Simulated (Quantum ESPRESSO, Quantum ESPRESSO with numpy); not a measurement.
# BeSe: Seebeck coefficient, 600 K against p-type doping, fitted and tested on a withheld row

The database entry behind the starting cell differs from later determinations by our own check (about 1.3 % short), so it need not match the best structure at ambient conditions.

System: BeSe, 1 Be and 1 Se in the cell, space group F-43m. Cell as run: a = 3.585, b = 3.585, c = 3.585 Å, angles 60.0, 60.0, 60.0°, 2 atoms. From the study “Carriers in BeSe”.

Method: DFT PBE, scalar-relativistic, plane waves, PseudoDojo norm-conserving pseudopotentials, table sr-pbe-0.4.1-standard (Quantum ESPRESSO 7.5). Settings shared by all rows: cutoff 88 Ry. The valence top is 3-fold degenerate, so holes have several branches whose masses depend on direction. Spin–orbit coupling, left out here, would split a branch off, which lowers the hole density of states and the p-type Seebeck coefficient. Semilocal functionals usually give gaps that are too small, and light masses that are too light along with them. Spin–orbit coupling is left out, which can shift and split bands of the heavier elements.

Mean of the diagonal.

The table, with one value held back:

```csv
p-type doping (cm⁻³),"Seebeck coefficient, 600 K (μV/K)"
1.000e17,855.1
1.000e18,656.7
3.000e18,562.1
1.000e19,458.6
3.000e19,?
1.000e20,263.1
3.000e20,175.5
1.000e21,96.6
```

**Question.** What Seebeck coefficient, 600 K should the row at p-type doping = 3.000e19 cm⁻³ hold? Fit a suitable law to the other rows.

**Law.** For a non-degenerate semiconductor the Seebeck coefficient moves by (k/e) ln 10 = 198 μV/K for each decade of carriers, a straight line in log10 n. Only rows with |S| over 200 μV/K (a picked bound, near the onset of degeneracy) and past any maximum of |S| are used. In symbols, S = c0 + c1 log10 n, with Seebeck coefficient, 600 K in μV/K.

**Fit.** Least squares on 5 rows: the means are 18.4954 for log10 n and 559.12 for the value; the sums about the means are Sxx = 5.00042 and Sxy = -987.119. So c1 = Sxy/Sxx = -197.407 and c0 = 559.12 − c1 × 18.4954 = 4210.24.

```csv
p-type doping (cm⁻³),log10 n,computed,fit,computed − fit
1.000e17,17,855.1,854.32,0.78
1.000e18,18,656.7,656.91,-0.21
3.000e18,18.477,562.1,562.75,-0.65
1.000e19,19,458.6,459.51,-0.91
1.000e20,20,263.1,262.10,1.00
```

The slope is -197 μV/K a decade, 99 % of the non-degenerate 198.

**Prediction.** At p-type doping = 3.000e19 cm⁻³, log10 n = 19.477, so the law predicts 365.34 μV/K. The computed value is 364.5 μV/K, 0.84 below the prediction (0.2 % of it). The row lies between fitted rows, so this is an interpolation. The miss is about equal to the rms residual of the fit, 0.76.

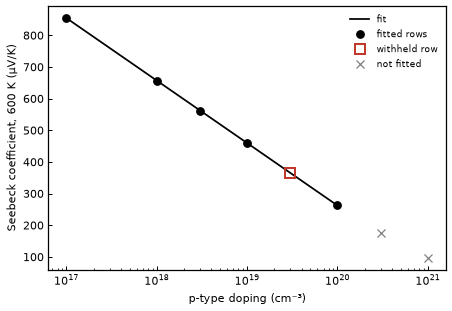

The rows, the fitted law and the withheld row.

Wall times in the study that this comes from, which may hold more runs than are used here (Quantum ESPRESSO's pw.x, PBE, BeSe, 2 atoms, cutoff 88 Ry), all on 4 MPI ranks of Arm Neoverse V1, shared host:

| run | k-mesh | dense mesh | wall time |
| --- | --- | --- | --- |
| SCF | 6×6×6 | – | 3.3 s |
| SCF | 8×8×8 | – | 7.7 s |
| states at fixed density | 22×22×22 | 22×22×22 | 52 s |
| bands at fixed density | – | – | 17 s |

Each time is that of one step. Some steps read the files of earlier runs, which need not all be listed here.

[Launcher and loader lines and one remark on files are left out of these logs.]

[Logs are printed without paths, hosts, clocks, repeated set-up lines and the standing remarks that a program may print on its own settings, such as how far it seeks lower states.]

[Hosts, paths, dates, database ids (printed as entryN), source tags and the programs' standing remarks are cut or masked in the printed files.]
